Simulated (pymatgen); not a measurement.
# Neutron powder lines of LaNiC₂

LaNiC₂, orthorhombic, space group Amm2 (No. 38), a = 3.997 Å, b = 4.539 Å and c = 6.119 Å (computed by DFT). What is shown is a simulation from the crystal structure: neutrons of 2.41 Å, from 0° to 80°, kinematic theory, B factors of 0.7 to 1.3 Å². Lines under 0.5 % of the strongest are left out.

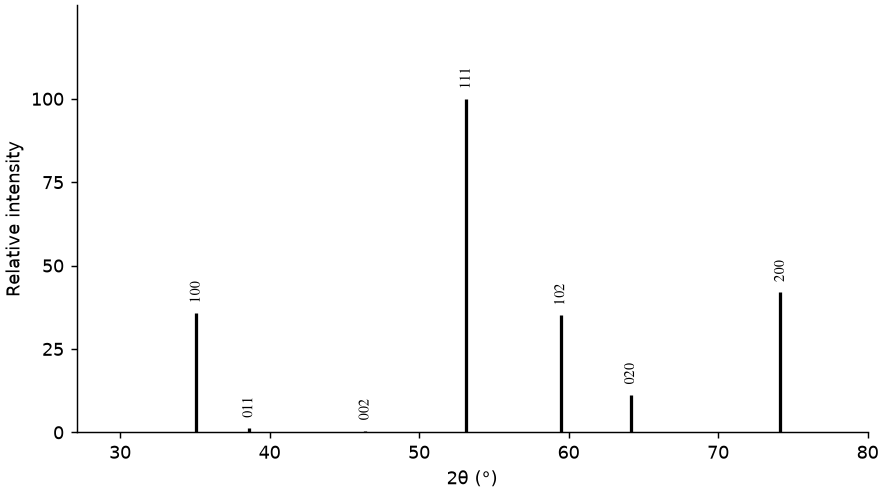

The strongest line is (111) at 2θ = 53.15°, which by Bragg's law belongs to a spacing of 2.693 Å. The next strongest, (200) at 74.17°, reaches 42 % of it. Four lines reach a fifth of the strongest: (100), (111), (102) and (200). The first line, (100) at 35.09°, comes from the widest-spaced planes that reflect noticeably, 3.997 Å apart.

Measured cost: 1.2 s on 1 thread of Arm Neoverse V2, shared host (pymatgen, neutron powder pattern, LaNiC2).
